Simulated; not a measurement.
# Image charges in a defect calculation: H_Cl in NaCl

H on a Cl site (H_Cl) in NaCl (Fm3̄m), in a supercell of 54 atoms, by PBEsol. The same total energies are turned into formation energies twice: with the image charges screened by the host's static dielectric constant, and with the electronic dielectric constant.

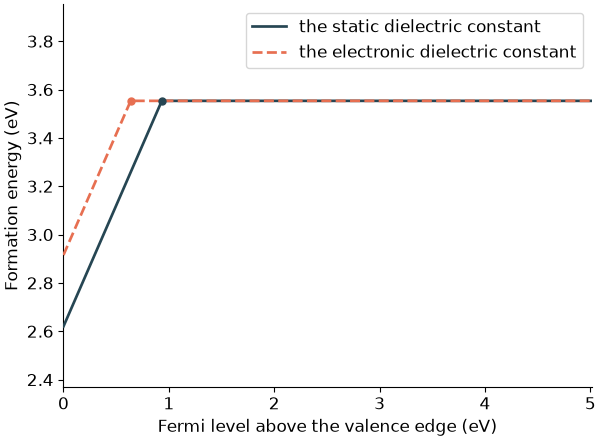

| charge state | static dielectric constant (eV) | the electronic dielectric constant (eV) | difference (eV) |
| --- | --- | --- | --- |
| +1 | 2.62 | 2.92 | 0.30 |
| 0 | 3.55 | 3.55 | 0.00 |

The ions were relaxed, so their share of the screening is missing; the state +1 shifts up by 0.30 eV, while the neutral one stays. ε(+1/0) moves from 0.93 to 0.64 eV above the valence edge. Energies are for the Fermi level at the valence edge, with pure elements as references.

Wall times in the study that this comes from, which may hold more runs than are used here, all on 4 threads of Arm Neoverse V2, shared host:

| run | level | formula | atoms | charge | k-mesh | cutoff | runs | wall time |
| --- | --- | --- | --- | --- | --- | --- | --- | --- |
| relaxation of atoms | PBEsol, spin-polarised | Na27HCl26 | 54 | -1 | 1×1×1 | 420 eV | 1 | 89 s |
| relaxation of atoms | PBEsol | Na27HCl26 | 54 | 0 | 1×1×1 | 420 eV | 1 | 45 s |
| relaxation of atoms | PBEsol, spin-polarised | Na27HCl26 | 54 | +1 | 1×1×1 | 420 eV | 1 | 1.8 min |
| SCF | PBEsol | NaCl | 2 in the unit cell | 0 | 1×1×1 | 420 eV | 1 | 9.9 s |
| SCF and bands | PBEsol | NaCl | 2 | 0 | 9×9×9 | 420 eV | 2 | 0.62 to 0.65 s each |
| SCF and fields at the nuclei, from a saved state | PBEsol, spin-polarised | Na27HCl26 | 54 | -1 | 2×2×2 | 420 eV | 1 | 2.8 min |
| SCF, from a saved state | PBEsol | Na27HCl26 | 54 | 0 | 2×2×2 | 420 eV | 3 | 59 to 65 s each |
| SCF and fields at the nuclei, from a saved state | PBEsol, spin-polarised | Na27HCl26 | 54 | +1 | 2×2×2 | 420 eV | 1 | 2.6 min |
| SCF | PBEsol | NaCl | 54 | 0 | 2×2×2 | 420 eV | 1 | 20 s |
| place-levels (post-processing) | PBEsol | Na27HCl26 | 54 | 0 | – | – | 1 | 0.33 s |
| place-levels (post-processing) (altered settings) | PBEsol | Na27HCl26 | 54 | 0 | – | – | 1 | 0.32 s |

Each time is that of one step. Some steps read the files of earlier runs, which need not all be listed here.
